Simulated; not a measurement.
**MnSe in P4/nmm, not its usual structure: parallel and opposed starts**

Aim: find out whether MnSe in P4/nmm, not its usual structure carries moments, and which collinear order costs least.

Program: an electronic-structure code. Level of theory: PBEsol with U = 4 eV on Mn d; plane-wave spin-polarised DFT, collinear, default PAW files, self-consistent single point. Results are calculated unless marked as measured.

## 1. Set-up

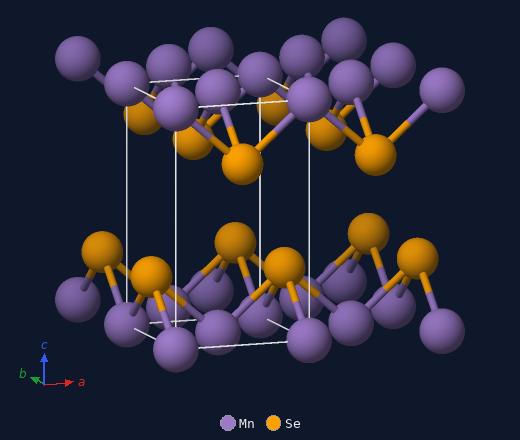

The starting structure, seen slightly off an axis (manganese light purple, selenium orange). 2×2×1 cells are drawn. Some periodic images of atoms are drawn too.

As a file:

```cif
data_structure
_symmetry_space_group_name_H-M 'P 1'
_symmetry_Int_Tables_number 1
_cell_length_a 3.6133
_cell_length_b 3.6133
_cell_length_c 6.2464
_cell_angle_alpha 90.000
_cell_angle_beta 90.000
_cell_angle_gamma 90.000
_cell_volume 81.55
loop_
_atom_site_label
_atom_site_type_symbol
_atom_site_fract_x
_atom_site_fract_y
_atom_site_fract_z
_atom_site_occupancy
Mn1 Mn 0.00000 0.00000 0.00000 1
Mn2 Mn 0.50000 0.50000 0.00000 1
Se3 Se 0.50000 0.00000 0.75032 1
Se4 Se 0.00000 0.50000 0.24968 1
```

## 2. Run 1 (ferro ++)

A self-consistent run from these starting moments shows which magnetic state they lead to.

All moments start parallel, the simplest order.

File input.yaml:

```yaml
crystal:
  lattice:
    - [3.613289, 0.0, 0.0]
    - [0.0, 3.613289, 0.0]
    - [0.0, 0.0, 6.246356]
  atoms:
    - { symbol: Mn, position: [0.0, 0.0, 0.0], spin: 4.5 }
    - { symbol: Mn, position: [0.5, 0.5, 0.0], spin: 4.5 }
    - { symbol: Se, position: [0.5, 0.0, 0.750317] }
    - { symbol: Se, position: [0.0, 0.5, 0.249683] }
magnetization:
  spin_polarized: true
kpoints:
  mp_grid: { grid: [6, 6, 4] }
hamiltonian:
  xc: pbesol
  hubbard:
    sites: [{ species: Mn, l: d, u_eff: 4.0 }]
    projectors: ortho-atomic
scf:
  occupations: { method: fermi_dirac, width: 0.05 }
checkpoint:
  write: ground.run
  compress: false
  write_wavefunctions: false
  write_every: 100000
```

Started as:

```bash
$ dft run input.yaml --threads 4 --pin off --max-ram 8192MiB --backend cpu --events-out ev --progress --plain --runs-dir out
```

The runs that follow: order 2, typed as antiferro +−; order 3, typed as antiferro q=(1/2,1/2,1/2) +−+−; start 4: antiferro q=(0,0,1/2) +−−+; run 5 (antiferro q=(0,1/2,0) +−+−); start 6: antiferro q=(1/2,1/2,0) +−+−; order 7, typed as ferro ++; the states side by side; do the couplings give these energies?. Settings of the main run: cutoff 420 eV, 6×6×4 k-mesh, Fermi-Dirac occupations, smearing width 0.05 eV, start orbitals atoms, PAW set soft 2.

In doubt: warnings of the run leave room for a lower electronic state (in some of the runs), so energies may not be the lowest and differences between runs may mislead.

Q: Predict the largest site moment in that state.

Opposed moments of equal size cancel, so the cell has no net moment. Symmetry leaves 2 kinds of site among the 4 atoms, and equivalent atoms carry values of equal size. Of the runs that finished, the antiferromagnetic state from the start «antiferro +−» lies lowest, with moments up to 3.78 μB, 1.3 meV a magnetic atom below the next, another antiferromagnetic state.

- lowest state found: antiferromagnetic (started as antiferro +−)
- largest site moment in that state: 3.78 μB
- net moment a cell in that state: 0 μB
- next state: antiferromagnetic, 1.35 meV a magnetic atom higher

The two lowest states lie so close that the mesh, the functional or spin–orbit coupling could swap them. The moments on Mn change by no more than 3 % between the orders, so they keep their size. The couplings rank the orders as the self-consistent runs do; the largest miss is 156 meV, on an order at 202 meV.

Measured cost of this study's runs, whether or not they are used above (PBEsol+U, spin-polarised, MnSe, cutoff 420 eV), all on 4 threads of Arm Neoverse V1, shared host:

| run | atoms | k-mesh | runs | wall time |
| --- | --- | --- | --- | --- |
| SCF | 4 | 6×6×4 | 3 | 6.1 to 11 s each |
| SCF | 8 | 6×6×6 | 1 | 19 s |
| SCF | 8 | 6×6×2 | 1 | 7.7 s |
| SCF | 8 | 6×3×4 | 1 | 13 s |
| SCF | 8 | 3×6×4 | 1 | 9.2 s |
| SCF, exchange couplings and bands, from a saved state | 4 | 6×6×4 | 1 | 2.1 min |

Each time is that of one step. Some steps read the files of earlier runs, which need not all be listed here.

[Logs and program files are shortened in this print: banners, set-up blocks, solver, clock and traceback lines can be left out without a mark of their own.]

[Logs are printed without paths, hosts, clocks, repeated set-up lines and the standing remarks that a program may print on its own settings, such as how far it seeks lower states.]

[Hosts, paths, dates, database ids (printed as entryN), source tags and the programs' standing remarks are cut or masked in the printed files.]

[Where a cell is said to come from a database of computed structures, the database is the Materials Project.]
